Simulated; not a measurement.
## The interstitial N_i (void) in SiC (F-43m) at charge −1

Wanted: the geometry of N_i (void) at charge −1 in SiC (F-43m), and the states that it brings. We take a cell of 54 host atoms with 1 N put in.

Main program and level: unnamed code; plane-wave PAW DFT, r2SCAN; relaxation and single points of a defect supercell at fixed charge in a uniform background.

### 1. Set-up

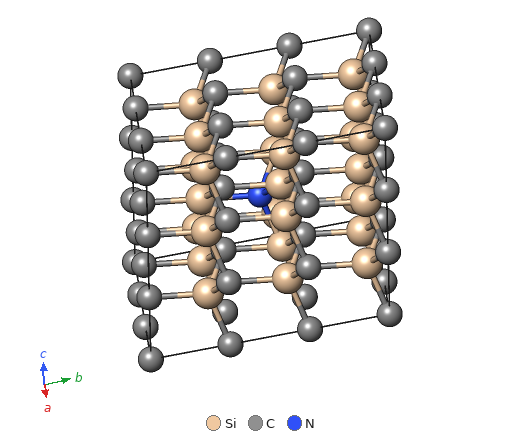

The starting structure, seen slightly off an axis (silicon light orange, carbon grey, nitrogen blue). Bonds to atoms that aren't drawn are left out. Some periodic images of atoms are drawn too.

The cell holds 55 atoms: 27 Si, 27 C and 1 N. Its edges and angles: a = 9.242 Å, b = 9.242 Å, c = 9.242 Å, α = 60.0°, β = 60.0°, γ = 60.0°. It derives from SiC (space group F-43m). Nearest the centre at fractional (0.250, 0.250, 0.917): N55 at 0.00 Å, Si25 at 1.89 Å, Si7 at 1.89 Å, Si19 at 1.89 Å, Si29 at 1.89 Å, C20 at 2.18 Å, C8 at 2.18 Å, C2 at 2.18 Å. The cell carries charge −1.

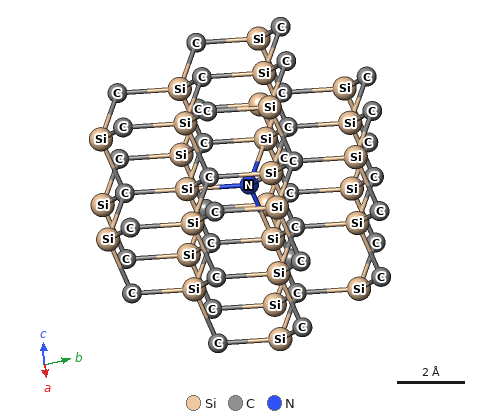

The atoms within 5 Å of the centre.

Screening for the image-charge correction: ε∞ = 7.06, ε0 = 10.43, computed on the host (DFPT, PBEsol, on the r2SCAN cell), and a cell off the functional's own equilibrium shifts the ionic part.

The cell's shortest repeat is 9.2 Å.

### 2. Relaxing the atoms, r2SCAN

Each atom starts 0.05 Å or so off its site in a random direction: a symmetric start keeps its symmetry, and would miss off-centre moves and Jahn–Teller distortions. Forces are taken on a 2×2×2 shifted mesh. The cell holds 1 electron more than the neutral one, with a uniform background that keeps it neutral on the whole.

qm1.relax/input.yaml

```yaml
crystal:
  lattice:
    - [0.0, 6.53488873, 6.53488873]
    - [6.53488873, 0.0, 6.53488873]
    - [6.53488873, 6.53488873, 0.0]
  atoms:
    - { symbol: Si, position: [0.0, 0.0, 0.0] }
    - { symbol: C, position: [0.08333333, 0.08333333, 0.08333333] }
    - { symbol: Si, position: [0.0, 0.0, 0.33333333] }
    - { symbol: C, position: [0.08333333, 0.08333333, 0.41666667] }
    - { symbol: Si, position: [0.0, 0.0, 0.66666667] }
    - { symbol: C, position: [0.08333333, 0.08333333, 0.75] }
    - { symbol: Si, position: [0.0, 0.33333333, 0.0] }
    - { symbol: C, position: [0.08333333, 0.41666667, 0.08333333] }
    - { symbol: Si, position: [0.0, 0.33333333, 0.33333333] }
    - { symbol: C, position: [0.08333333, 0.41666667, 0.41666667] }
    - { symbol: Si, position: [0.0, 0.33333333, 0.66666667] }
    - { symbol: C, position: [0.08333333, 0.41666667, 0.75] }
    - { symbol: Si, position: [0.0, 0.66666667, 0.0] }
    - { symbol: C, position: [0.08333333, 0.75, 0.08333333] }
    - { symbol: Si, position: [0.0, 0.66666667, 0.33333333] }
    - { symbol: C, position: [0.08333333, 0.75, 0.41666667] }
    - { symbol: Si, position: [0.0, 0.66666667, 0.66666667] }
    - { symbol: C, position: [0.08333333, 0.75, 0.75] }
    - { symbol: Si, position: [0.33333333, 0.0, 0.0] }
    - { symbol: C, position: [0.41666667, 0.08333333, 0.08333333] }
    - { symbol: Si, position: [0.33333333, 0.0, 0.33333333] }
    - { symbol: C, position: [0.41666667, 0.08333333, 0.41666667] }
    - { symbol: Si, position: [0.33333333, 0.0, 0.66666667] }
    - { symbol: C, position: [0.41666667, 0.08333333, 0.75] }
    - { symbol: Si, position: [0.33333333, 0.33333333, 0.0] }
    - { symbol: C, position: [0.41666667, 0.41666667, 0.08333333] }
    - { symbol: Si, position: [0.33333333, 0.33333333, 0.33333333] }
    - { symbol: C, position: [0.41666667, 0.41666667, 0.41666667] }
    - { symbol: Si, position: [0.33333333, 0.33333333, 0.66666667] }
    - { symbol: C, position: [0.41666667, 0.41666667, 0.75] }
    - { symbol: Si, position: [0.33333333, 0.66666667, 0.0] }
    - { symbol: C, position: [0.41666667, 0.75, 0.08333333] }
    - { symbol: Si, position: [0.33333333, 0.66666667, 0.33333333] }
    - { symbol: C, position: [0.41666667, 0.75, 0.41666667] }
    - { symbol: Si, position: [0.33333333, 0.66666667, 0.66666667] }
    - { symbol: C, position: [0.41666667, 0.75, 0.75] }
    - { symbol: Si, position: [0.66666667, 0.0, 0.0] }
    - { symbol: C, position: [0.75, 0.08333333, 0.08333333] }
    - { symbol: Si, position: [0.66666667, 0.0, 0.33333333] }
    - { symbol: C, position: [0.75, 0.08333333, 0.41666667] }
    - { symbol: Si, position: [0.66666667, 0.0, 0.66666667] }
    - { symbol: C, position: [0.75, 0.08333333, 0.75] }
    - { symbol: Si, position: [0.66666667, 0.33333333, 0.0] }
    - { symbol: C, position: [0.75, 0.41666667, 0.08333333] }
    - { symbol: Si, position: [0.66666667, 0.33333333, 0.33333333] }
    - { symbol: C, position: [0.75, 0.41666667, 0.41666667] }
    - { symbol: Si, position: [0.66666667, 0.33333333, 0.66666667] }
    - { symbol: C, position: [0.75, 0.41666667, 0.75] }
    - { symbol: Si, position: [0.66666667, 0.66666667, 0.0] }
    - { symbol: C, position: [0.75, 0.75, 0.08333333] }
    - { symbol: Si, position: [0.66666667, 0.66666667, 0.33333333] }
    - { symbol: C, position: [0.75, 0.75, 0.41666667] }
    - { symbol: Si, position: [0.66666667, 0.66666667, 0.66666667] }
    - { symbol: C, position: [0.75, 0.75, 0.75] }
    - { symbol: "N", position: [0.25, 0.25, 0.916667] }
  host:
    repeats: [3, 3, 3]
    atoms:
      - { symbol: Si, position: [0.0, 0.0, 0.0] }
      - { symbol: C, position: [0.25, 0.25, 0.25] }
total_charge: -1
basis:
  ecutwfc: 500
  xc_grid: 2
hamiltonian:
  xc: r2scan
  pseudopotentials: { kind: paw, paw: { folder: soft_1 } }
kpoints:
  mp_grid: { grid: [2, 2, 2], shift: [0.5, 0.5, 0.5] }
scf:
  occupations: { method: fixed }
  max_iter: 60
output:
  forces: true
  charged_corrections:
    epsilon: 7.06
    static_epsilon: 10.43
    defect_position: [0.25, 0.25, 0.916667]
relax:
  f_tol: 0.02
  max_steps: 80
  random_displacement: { amplitude: 0.05, seed: 702 }
checkpoint:
  write: "../qm1.relax.run"
  compress: false
  write_wavefunctions: true
  write_every: 100000
```

On the command line:

```sh
dft run input.yaml --threads 4 --pin off --max-ram 7536MiB --backend cpu --events-out ev --progress --plain --runs-dir out
```

Numbers of over 12 decimals in the logs are rounded to 6 here.

Output:

```text
[... repeated set-up lines and file paths are left out, and long positions are rounded to six places ...]
Engine: dft, aarch64-unknown-linux-gnu
Pseudopotentials: kind: paw
Pseudopotential: Si, paw, valence charge 4, recommended cutoff 500 eV (meta_gga), soft_1/Si.paw
Pseudopotential: C, paw, valence charge 4, recommended cutoff 500 eV (meta_gga), soft_1/C.paw
Pseudopotential: N, paw, valence charge 5, recommended cutoff 500 eV (meta_gga), soft_1/N.paw
Functional definition: r2SCAN
  parameter k0 = 0.174
  parameter k1 = 0.065
  parameter a1 = 4.9479
  exchange = r2scan_x(k0 = k0, k1 = k1, a1 = a1)
  correlation = r2scan_c
Crystal: 55 atoms, lattice volume = 558.142 Å³
Basis set: ecut = 500 eV, 14163 PW (Γ), exchange–correlation on 144×144×144 points (8 copies of the dense FFT grid, shifted against one another)
Bands: 166, of which v1, the nominal top of the filled ones, is band 111 counted from 1 (110 counted from 0)
Symmetry: 1 space group operations
k-points: 4 of 8 (time reversal used)
Non-local potential: Si, projectors of the file, l = 0: 2, l = 1: 2, l = 2: 1
Non-local potential: C, projectors of the file, l = 0: 2, l = 1: 2, l = 2: 1
Non-local potential: N, projectors of the file, l = 0: 2, l = 1: 2, l = 2: 1
PAW form: soft (Blöchl's): semilocal exchange-correlation on the pseudo side does not see the compensation charge
PAW frozen core: Si, regenerated for the run's functional (the file was generated under x = pbe(κ = 0.804, μ = 0.219515), c = pbe(β = 0.066725))
PAW frozen core: C, regenerated for the run's functional (the file was generated under x = pbe(κ = 0.804, μ = 0.219515), c = pbe(β = 0.066725))
PAW frozen core: N, regenerated for the run's functional (the file was generated under x = pbe(κ = 0.804, μ = 0.219515), c = pbe(β = 0.066725))
PAW one-centre angular grid: Si, 302 points (default); XC on 160 Gauss nodes
PAW one-centre angular grid: C, 302 points (default); XC on 219 of its mesh's 2255 points in the sphere
PAW one-centre angular grid: N, 302 points (default); XC on 160 Gauss nodes
Initial density: superposition of atomic densities (chi_scale 0.1, normalization cell, long waves kept (reshape's long-wave potential 0.25 eV rms))
Initial wavefunctions: pseudopotential atomic-orbital guess
Functional: x = r2scan, c = r2scan; τ floored in thin density (d = 2e-4 eV/Å³)
SCF iter   1: F=—  HF=-24457.154596 eV  |F-HF|=—  |Δ(HF+E_count)|=         —  Δρ=1.32e-1  dr2=1.19e2  dr2_τ=1.40e1  ethr=3.10e-3  ⟨swp⟩=5.0  Hψ=2323  notcnv=0  defer=210
preconditioner: auto → Resta (q_TF=auto, 2.340 Å⁻¹)  ε∞=4.0  [insulator: Δε(μ)=0.022 eV  Ē_g=13.556 eV  n_scr=112 (ndim 8)  ℏωp=23.4 eV  f_vac=0.000  ε∞_Penn≈4.0]
SCF iter   2: F=—  HF=-24428.317883 eV  |F-HF|=—  |Δ(HF+E_count)|=    2.88e1  Δρ=5.04e-2  dr2=1.31e1  dr2_τ=1.39e0  ethr=3.10e-3  ⟨swp⟩=3.2  Hψ=1458  notcnv=0  defer=204
SCF iter   3: F=—  HF=-24429.093612 eV  |F-HF|=—  |Δ(HF+E_count)|=   7.76e-1  Δρ=2.48e-2  dr2=2.79e0  dr2_τ=1.48e-1  ethr=3.10e-3  ⟨swp⟩=2.2  Hψ=1045  notcnv=0  defer=210
SCF iter   4: F=—  HF=-24429.427617 eV  |F-HF|=—  |Δ(HF+E_count)|=   3.34e-1  Δρ=1.95e-2  dr2=2.43e0  dr2_τ=1.52e-1  ethr=1.26e-3  ⟨swp⟩=3.0  Hψ=930  notcnv=0  defer=212
SCF iter   5: F=—  HF=-24429.190329 eV  |F-HF|=—  |Δ(HF+E_count)|=   2.37e-1  Δρ=8.49e-3  dr2=2.67e-1  dr2_τ=1.34e-2  ethr=1.09e-3  ⟨swp⟩=2.0  Hψ=704  notcnv=0  defer=212
SCF iter   6: F=—  HF=-24429.183494 eV  |F-HF|=—  |Δ(HF+E_count)|=   6.83e-3  Δρ=3.64e-3  dr2=7.41e-2  dr2_τ=5.01e-3  ethr=1.20e-4  ⟨swp⟩=2.5  Hψ=731  notcnv=0  defer=212
SCF iter   7: F=—  HF=-24429.179550 eV  |F-HF|=—  |Δ(HF+E_count)|=   3.94e-3  Δρ=1.39e-3  dr2=7.66e-3  dr2_τ=2.26e-4  ethr=3.34e-5  ⟨swp⟩=2.0  Hψ=496  notcnv=0  defer=212
SCF iter   8: F=—  HF=-24429.181014 eV  |F-HF|=—  |Δ(HF+E_count)|=   1.46e-3  Δρ=3.08e-3  dr2=3.45e-2  dr2_τ=1.16e-3  ethr=3.45e-6  ⟨swp⟩=2.0  Hψ=1068  notcnv=0  defer=212  recentre
SCF iter   9: F=—  HF=-24429.179673 eV  |F-HF|=—  |Δ(HF+E_count)|=   1.34e-3  Δρ=7.42e-4  dr2=1.92e-3  dr2_τ=3.79e-5  ethr=3.45e-6  ⟨swp⟩=2.0  Hψ=967  notcnv=0  defer=212
SCF iter  10: F=—  HF=-24429.179861 eV  |F-HF|=—  |Δ(HF+E_count)|=   1.88e-4  Δρ=2.09e-4  dr2=1.52e-4  dr2_τ=4.95e-6  ethr=8.63e-7  ⟨swp⟩=1.0  Hψ=469  notcnv=0  defer=212
SCF iter  11: F=—  HF=-24429.179901 eV  |F-HF|=—  |Δ(HF+E_count)|=   4.04e-5  Δρ=1.44e-4  dr2=8.94e-5  dr2_τ=3.61e-6  ethr=6.83e-8  ⟨swp⟩=2.0  Hψ=913  notcnv=0  defer=212
SCF iter  12: F=-24429.179893 eV  HF=-24429.179898 eV  |F-HF|=4.57e-6  |Δ(HF+E_count)|=   3.33e-6  Δρ=3.53e-5  dr2=6.80e-6  dr2_τ=3.37e-7  ethr=4.50e-9  ⟨swp⟩=4.0  Hψ=2105  notcnv=0
SCF 1 converged in 12 iterations: F = -24429.179893 eV  dr2 = 6.80e-6
  greatest PAW one-centre occupation: 0.857 electrons in one spin orbital (limit 2), on the N atom at site 54 (counted from 0), in its partial waves of l = 0
relax step   1: F+E_penalty+E_count = -24429.17989349 eV  Δ(F+E_penalty+E_count) = +0.000e0 eV  max|allowed force component| = 3.220e0 eV/Å  Δτ_max = 0.0000 Å  (12 SCF iters, dr2 threshold 1.00e-5 eV, accepted)
[... the SCF cycles and remarks between the steps are left out from here to the last step ...]
relax step   2: F+E_penalty+E_count = -24431.44150856 eV  Δ(F+E_penalty+E_count) = -2.262e0 eV  max|allowed force component| = 1.738e0 eV/Å  Δτ_max = 0.0993 Å  (7 SCF iters, dr2 threshold 1.00e-4 eV, accepted)
relax step   3: F+E_penalty+E_count = -24432.17231337 eV  Δ(F+E_penalty+E_count) = -7.308e-1 eV  max|allowed force component| = 2.205e0 eV/Å  Δτ_max = 0.2000 Å  (6 SCF iters, dr2 threshold 1.00e-4 eV, accepted)
relax step   4: F+E_penalty+E_count = -24432.79393989 eV  Δ(F+E_penalty+E_count) = -6.216e-1 eV  max|allowed force component| = 7.532e-1 eV/Å  Δτ_max = 0.0995 Å  (6 SCF iters, dr2 threshold 1.00e-4 eV, accepted)
relax step   5: F+E_penalty+E_count = -24432.88700548 eV  Δ(F+E_penalty+E_count) = -9.307e-2 eV  max|allowed force component| = 1.067e0 eV/Å  Δτ_max = 0.0392 Å  (5 SCF iters, dr2 threshold 6.62e-5 eV, accepted)
relax step   6: F+E_penalty+E_count = -24432.96784445 eV  Δ(F+E_penalty+E_count) = -8.084e-2 eV  max|allowed force component| = 1.687e0 eV/Å  Δτ_max = 0.0562 Å  (5 SCF iters, dr2 threshold 1.00e-4 eV, accepted)
relax step   7: F+E_penalty+E_count = -24433.33388973 eV  Δ(F+E_penalty+E_count) = -3.660e-1 eV  max|allowed force component| = 2.327e0 eV/Å  Δτ_max = 0.1910 Å  (6 SCF iters, dr2 threshold 1.00e-4 eV, accepted)
relax step   8: F+E_penalty+E_count = -24433.45791964 eV  Δ(F+E_penalty+E_count) = -1.240e-1 eV  max|allowed force component| = 2.669e0 eV/Å  Δτ_max = 0.1948 Å  (6 SCF iters, dr2 threshold 1.00e-4 eV, accepted)
[...]
relax step  12: F+E_penalty+E_count = -24434.42785243 eV  Δ(F+E_penalty+E_count) = -2.983e-1 eV  max|allowed force component| = 1.327e0 eV/Å  Δτ_max = 0.1954 Å  (6 SCF iters, dr2 threshold 1.00e-4 eV, accepted)
relax step  13: F+E_penalty+E_count = -24434.67459971 eV  Δ(F+E_penalty+E_count) = -2.467e-1 eV  max|allowed force component| = 7.693e-1 eV/Å  Δτ_max = 0.1950 Å  (6 SCF iters, dr2 threshold 1.00e-4 eV, accepted)
relax step  14: F+E_penalty+E_count = -24434.39313265 eV  Δ(F+E_penalty+E_count) = +2.815e-1 eV  max|allowed force component| = 3.340e0 eV/Å  Δτ_max = 0.1957 Å  (6 SCF iters, dr2 threshold 1.00e-4 eV, rejected (line search))
relax step  15: F+E_penalty+E_count = -24434.82178349 eV  Δ(F+E_penalty+E_count) = -1.472e-1 eV  max|allowed force component| = 1.815e-1 eV/Å  Δτ_max = 0.0978 Å  (7 SCF iters, accepted)
relax step  16: F+E_penalty+E_count = -24434.81798695 eV  Δ(F+E_penalty+E_count) = +3.797e-3 eV  max|allowed force component| = 5.656e-1 eV/Å  Δτ_max = 0.1000 Å  (6 SCF iters, dr2 threshold 2.06e-6 eV, rejected (line search))
relax step  17: F+E_penalty+E_count = -24434.83137826 eV  Δ(F+E_penalty+E_count) = -9.595e-3 eV  max|allowed force component| = 9.561e-2 eV/Å  Δτ_max = 0.0491 Å  (7 SCF iters, accepted)
relax step  18: F+E_penalty+E_count = -24434.83596143 eV  Δ(F+E_penalty+E_count) = -4.583e-3 eV  max|allowed force component| = 1.843e-1 eV/Å  Δτ_max = 0.0500 Å  (6 SCF iters, dr2 threshold 5.71e-7 eV, accepted)
relax step  19: F+E_penalty+E_count = -24434.84368345 eV  Δ(F+E_penalty+E_count) = -7.722e-3 eV  max|allowed force component| = 1.941e-1 eV/Å  Δτ_max = 0.0718 Å  (5 SCF iters, dr2 threshold 9.42e-6 eV, accepted)
relax step  20: F+E_penalty+E_count = -24434.85232909 eV  Δ(F+E_penalty+E_count) = -8.646e-3 eV  max|allowed force component| = 1.715e-1 eV/Å  Δτ_max = 0.0914 Å  (5 SCF iters, dr2 threshold 3.77e-5 eV, accepted)
relax step  21: F+E_penalty+E_count = -24434.85393141 eV  Δ(F+E_penalty+E_count) = -1.602e-3 eV  max|allowed force component| = 3.706e-2 eV/Å  Δτ_max = 0.0111 Å  (4 SCF iters, dr2 threshold 2.30e-5 eV, accepted)
SCF iter   1: F=—  HF=-24434.854258 eV  |F-HF|=—  |Δ(HF+E_count)|=         —  Δρ=1.40e-4  dr2=8.13e-5  dr2_τ=1.22e-4  ethr=4.63e-7  ⟨swp⟩=5.0  Hψ=1335  notcnv=0  defer=212
SCF iter   2: F=—  HF=-24434.854029 eV  |F-HF|=—  |Δ(HF+E_count)|=   2.29e-4  Δρ=6.92e-5  dr2=1.90e-5  dr2_τ=8.74e-7  ethr=3.66e-8  ⟨swp⟩=2.0  Hψ=1140  notcnv=0  defer=212
SCF iter   3: F=—  HF=-24434.854026 eV  |F-HF|=—  |Δ(HF+E_count)|=   2.55e-6  Δρ=2.08e-5  dr2=1.81e-6  dr2_τ=4.06e-7  ethr=8.56e-9  ⟨swp⟩=2.0  Hψ=915  notcnv=0  defer=212
SCF iter   4: F=-24434.854026 eV  HF=-24434.854026 eV  |F-HF|=3.21e-8  |Δ(HF+E_count)|=   3.95e-8  Δρ=5.11e-6  dr2=8.47e-8  dr2_τ=5.04e-9  ethr=4.50e-11  ⟨swp⟩=4.0  Hψ=2775  notcnv=0
SCF 22 converged in 4 iterations: F = -24434.854026 eV  dr2 = 8.47e-8
relax step  22: F+E_penalty+E_count = -24434.85402628 eV  Δ(F+E_penalty+E_count) = -9.487e-5 eV  max|allowed force component| = 8.368e-3 eV/Å  Δτ_max = 0.0018 Å  (4 SCF iters, accepted)
NSCF: frozen V_eff on 4 k-points
the band table was solved once a step of the walk had ended and its energy, with any forces and stress, was formed, with the checks that follow a solve (3788 applications of the Hamiltonian). They found nothing against the state; [...]
iter 1 solved again at ethr=3.82e-11 eV; its pass at ethr=3.10e-3 eV (dr2=8.47e-8 eV) is discarded
SCF iter   1: F=—  HF=-24434.854026 eV  |F-HF|=—  |Δ(HF+E_count)|=         —  Δρ=5.11e-6  dr2=8.47e-8  dr2_τ=5.05e-9  ethr=3.82e-11  ⟨swp⟩=1.0  Hψ=1844  notcnv=0
SCF iter   2: F=-24434.854026 eV  HF=-24434.854026 eV  |F-HF|=1.51e-8  |Δ(HF+E_count)|=   2.88e-8  Δρ=3.03e-6  dr2=2.98e-8  dr2_τ=9.79e-10  ethr=3.81e-11  ⟨swp⟩=4.0  Hψ=1874  notcnv=0
SCF 23 converged in 2 iterations: F = -24434.854026 eV  dr2 = 2.98e-8
NSCF: frozen V_eff on 4 k-points
the band table was solved once a step of the walk had ended and its energy, with any forces and stress, was formed, with the checks that follow a solve (2466 applications of the Hamiltonian). They found nothing against the state; [...]
SCF converged after 2 iterations
Free energy (F): -24434.854026 eV
Harris-Foulkes:  -24434.854026 eV  (|F-HF|=1.51e-8)
Internal energy: -24434.854026 eV  (E = F + TS)
E sigma→0 (E₀):  -24434.854026 eV
Fermi energy:    10.902732 eV
--- Per-component energies (eV) ---
  E_band       = 727.114214
  E_kinetic    = 3786.995210
  E_local      = -2869.108167  (includes V_loc(G=0)·N_el)
  E_nonlocal   = 1230.541737
  E_hartree    = 996.253138
  E_xc         = -2816.046069
  E_vxc        = -3290.364604  (∫ρ·V_xc dr)
  E_paw        = -16870.899587  (= ΣΔE_a)
  E_vpaw       = -277.776141  (= ΣTr[D̂ρ^β])
  E_aug_tail   = 0.000396  (compensation charges beyond the density's cutoff)
  E_vtau       = 154.319705  (kinetic-family band-sum trace: ∫τ·v_τ [+ j·A + Jᵃ·Aᵃ] dr)
  E_ewald      = -7889.828531
  E_core_change = -2.762153  (= ΣΔE_core)
  E_smearing   = -0.000000  (= −TS)
  E_closure    = -0.000000  (closes the sum)
  E_deformation_potential = -18.274623  (in the stress; not in F)
  Σ components = -24434.854026   (vs F -24434.854026, Δ=0.00e0)
--- Forces (eV/Å), atoms counted from 1 ---
  atom   1  Si    -0.00142310     0.00042923    -0.00018268
  atom   2  C      0.00056743    -0.00128026     0.00043760
  [... 4 atoms left out ...]
  atom   7  Si     0.00143971     0.00145755    -0.00244262
  atom   8  C     -0.00118731    -0.00254514    -0.00018208
  [... 10 atoms left out ...]
  atom  19  Si    -0.00078699     0.00002680    -0.00167117
  atom  20  C     -0.00063311    -0.00055015     0.00101157
  [... 3 atoms left out ...]
  atom  24  C     -0.00011348    -0.00050543     0.00096911
  atom  25  Si     0.00161011    -0.00012855     0.00089420
  [... 3 atoms left out ...]
  atom  29  Si    -0.00585136     0.00586246     0.00440749
  atom  30  C     -0.00030826    -0.00014454     0.00020827
  [... 24 atoms left out ...]
  atom  55  N     -0.00107585     0.00381396     0.00199552
  max |Σ_I F_I| component: 3.79e-3 eV/Å
--- Charged-cell corrections in eV (Makov–Payne, q = -1.000 e, ε = 10.430) ---
  F (periodic)     = -24434.854026  (uncorrected; the corrections below are reported, never added to it)
  E_corr1          = +0.242156  (monopole, q²α_M/2εL)
  F Makov-Payne    = -24434.611870  (F + E_corr1; no measured alignment; for a localised charge, not one spread in a band: unchecked)
  no potential alignment in this run, which stands beside a crystal: run the host's input off dft write-host-input, and read the two finished runs by dft place-levels (neither reads a slab, a wire or a sheet, whose cell leaves a vacuum)
--- Band table (eV) ---
  k-point 0: bands = ["-8.7409", "-6.4778", "-5.4843", "-4.9419", [... 158 left out ...] "18.3860", "18.4966", "18.5537", "18.6782"]
  k-point 1: bands = ["-8.7350", "-6.1867", "-5.8142", "-5.4831", [... 158 left out ...] "18.1567", "18.2888", "18.3587", "18.4374"]
  [... further k-points left out ...]
--- Relaxed structure (22 steps of the walk, 20 accepted, 0 SCFs on fresh bases) ---
  F+E_penalty+E_count = -24434.85402628 eV   max|allowed force component| = 8.368e-3 eV/Å
  atoms:
    - { symbol: Si, position: [0.002292, -0.000604, 0.000920] }
    - { symbol: C, position: [0.084615, 0.082593, 0.083360] }
    [... 4 atoms left out ...]
    - { symbol: Si, position: [0.004084, 0.335396, -0.001478] }
    - { symbol: C, position: [0.083009, 0.416461, 0.090872] }
    [... 10 atoms left out ...]
    - { symbol: Si, position: [0.335029, -0.000434, -0.000711] }
    - { symbol: C, position: [0.418933, 0.081591, 0.083876] }
    [... 3 atoms left out ...]
    - { symbol: C, position: [0.430795, 0.071046, 0.748595] }
    - { symbol: Si, position: [0.335598, 0.332487, 0.000291] }
    [... 3 atoms left out ...]
    - { symbol: Si, position: [0.378401, 0.313691, 0.664083] }
    - { symbol: C, position: [0.440863, 0.410254, 0.750973] }
    [... 24 atoms left out ...]
    - { symbol: N, position: [0.178582, 0.374993, 0.795418] }
```

Wall time 8.5 min (4 threads of Arm Neoverse V1, shared host); peak memory 2.8 GiB.

[end of part 1 of 2]

[Logs are printed without paths, hosts, clocks, repeated set-up lines and the standing remarks that a program may print on its own settings, such as how far it seeks lower states.]

[Hosts, paths, dates, database ids (printed as entryN), source tags and the programs' standing remarks are cut or masked in the printed files.]

[A defect's name tells the site on which it was built; relaxed atoms can leave that site.]

[For some hosts the program warned that the k-mesh of the response run may be too coarse for force constants and the static dielectric constant; such warnings are not shown here.]
